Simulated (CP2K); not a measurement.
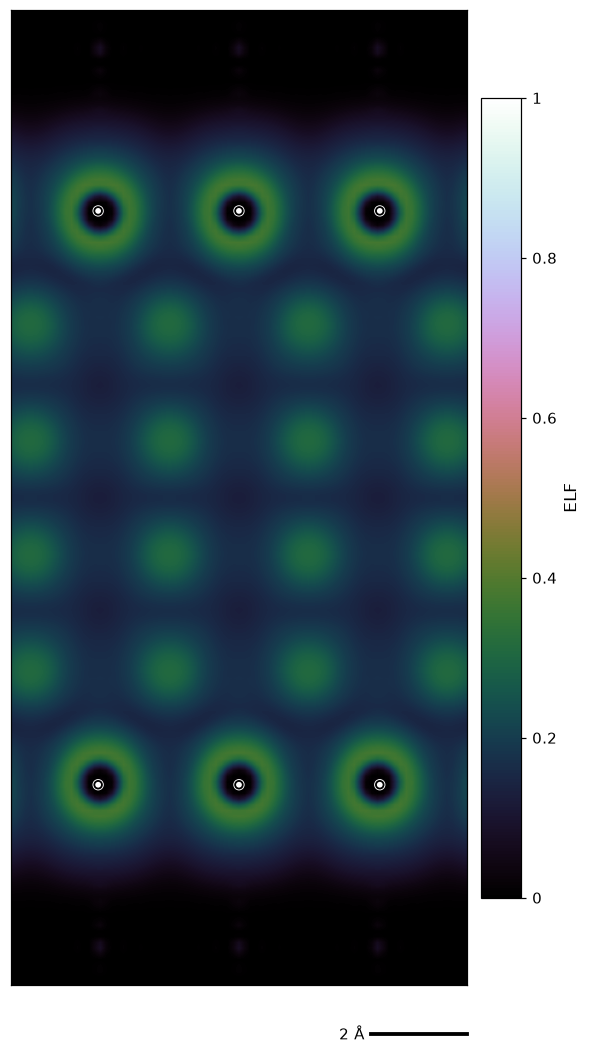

Figure 1: Ag (slab). Electron localisation function on the (010) plane of the calculation cell, a cut from vacuum to vacuum. Circles mark the nuclei in the plane (Ag).

Not relaxed (largest force 0.4 eV/Å).

Computed with Kohn-Sham DFT of a periodic cell, LDA, GTH-PBE with UZH-DZVP basis (CP2K).

Input

```
&GLOBAL
  PROJECT ag_workfunction
  RUN_TYPE ENERGY_FORCE
  PRINT_LEVEL LOW
&END GLOBAL
&FORCE_EVAL
  METHOD QS
  &DFT
    BASIS_SET_FILE_NAME BASIS_MOLOPT_UZH
    POTENTIAL_FILE_NAME POTENTIAL_UZH
    &MGRID
      CUTOFF 675
      REL_CUTOFF 60
      NGRIDS 4
    &END MGRID
    &QS
      METHOD GPW
      EPS_DEFAULT 1.0E-9
    &END QS
    &KPOINTS
      SCHEME MONKHORST-PACK 8 8 1
      GAMMA_CENTERED T
      SYMMETRY T
      SYMMETRY_BACKEND SPGLIB
    &END KPOINTS
    &SCF
      SCF_GUESS ATOMIC
      EPS_SCF 1.0E-6
      MAX_SCF 100
      ADDED_MOS 36
      CHOLESKY OFF
      EPS_EIGVAL 1.0E-7
      &DIAGONALIZATION ON
        ALGORITHM STANDARD
      &END DIAGONALIZATION
      &MIXING ON
        METHOD BROYDEN_MIXING
        ALPHA 0.2
        BETA 1.5
        NBUFFER 8
      &END MIXING
      &SMEAR ON
        METHOD FERMI_DIRAC
        ELECTRONIC_TEMPERATURE [K] 580.226
      &END SMEAR
    &END SCF
    &XC
      &XC_FUNCTIONAL
        &LDA_X
        &END LDA_X
        &LDA_C_PW
        &END LDA_C_PW
      &END XC_FUNCTIONAL
    &END XC
    &PRINT
      &KPOINTS ON
      &END KPOINTS
      &MULLIKEN ON
      &END MULLIKEN
      &MO ON
        ENERGIES T
        OCCUPATION_NUMBERS T
        &EACH
          QS_SCF 0
        &END EACH
        ADD_LAST NUMERIC
      &END MO
      &LOWDIN ON
      &END LOWDIN
      &HIRSHFELD ON
        SHAPE_FUNCTION DENSITY
      &END HIRSHFELD
      &E_DENSITY_CUBE ON
        STRIDE 1
      &END E_DENSITY_CUBE
      &V_HARTREE_CUBE ON
        STRIDE 1
      &END V_HARTREE_CUBE
      &ELF_CUBE ON
        STRIDE 1
      &END ELF_CUBE
    &END PRINT
  &END DFT
  &SUBSYS
    &CELL
      A 2.9460943265 0.0000000000 0.0000000000
      B -1.4730471633 2.5513925288 0.0000000000
      C 0.0000000000 0.0000000000 27.0052091601
      PERIODIC XYZ
    &END CELL
    &COORD
      Ag  0.0000000000 0.0000000000 7.5000000000
      Ag  1.4730471633 0.8504641763 9.9002795801
      Ag  0.0000000000 1.7009283526 12.3005591601
      Ag  1.4730471633 0.8504641763 14.7046500000
      Ag  0.0000000000 1.7009283526 17.1049295801
      Ag  0.0000000001 0.0000000000 19.5052091601
    &END COORD
    &KIND Ag
      BASIS_SET DZVP-MOLOPT-PBE-GTH-q11
      POTENTIAL GTH-PBE-q11
    &END KIND
    &PRINT
      &ATOMIC_COORDINATES ON
      &END ATOMIC_COORDINATES
      &CELL ON
      &END CELL
    &END PRINT
  &END SUBSYS
  &PRINT
    &FORCES ON
    &END FORCES
  &END PRINT
&END FORCE_EVAL
```

Command:

```sh
OMP_NUM_THREADS=1 mpirun -n 4 cp2k.psmp -i ag_workfunction.inp -o ag_workfunction.out
```

**Read the bonding off the picture.**

Atoms in the plane: Ag. Atoms just off the plane (Ag, 0.9 Å away) can leave unmarked features too. Ag–Ag (2.95 Å): the ELF is about 0.15 at the midpoint (no localised pair shows between them).

Cost: the CP2K run behind this took 51 s of wall time on 4 MPI ranks of Arm Neoverse V2. The host was shared, so the time is rough.
